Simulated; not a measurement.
# Electronic density of states of GeSe monolayer

GeSe monolayer, a = 3.820 Å and b = 4.380 Å in the plane. A PBE calculation by the program (a plane-wave cutoff of 420 eV and 8 × 6 × 1 k-points). The curves are smoothed (Gaussian, σ = 0.27 eV). Zero is the top of the valence band.

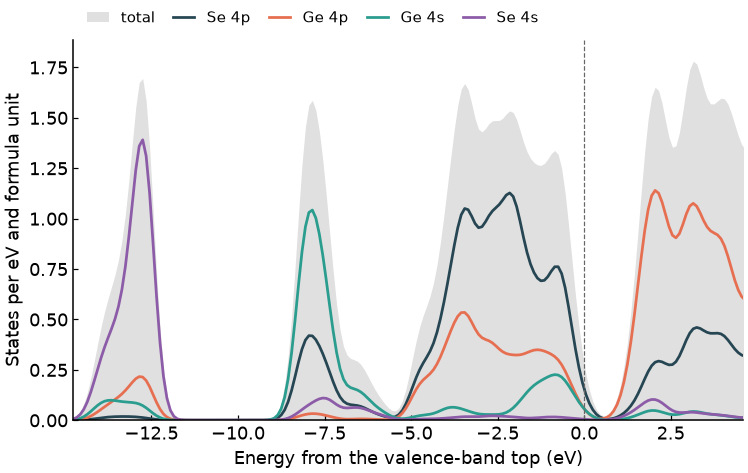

**What are the lowest empty states made of?** Mainly Ge 4p (70 %) with Se 4p (17 %), counted over 1.5 eV from the edge.

**Which shell gives the states between −14.2 and −12.5 eV, and how many electrons per formula unit do they hold?** Mostly Se 4s (77 %) with Ge 4p (13 %); 2 electrons.

**What are the highest filled states made of?** A mix of Se 4p (58 %), Ge 4p (21 %) and Ge 4s (18 %), counted over the uppermost 1 eV.

PBE as a rule gives too small a gap.

The run (SCF, states at listed k-points, fields at the nuclei and DOS, PBE, GeSe, 4 atoms, k-mesh 8×6×1, cutoff 420 eV) took 4.8 s on 4 threads of AMD EPYC 9R45 (Zen 5), shared host.
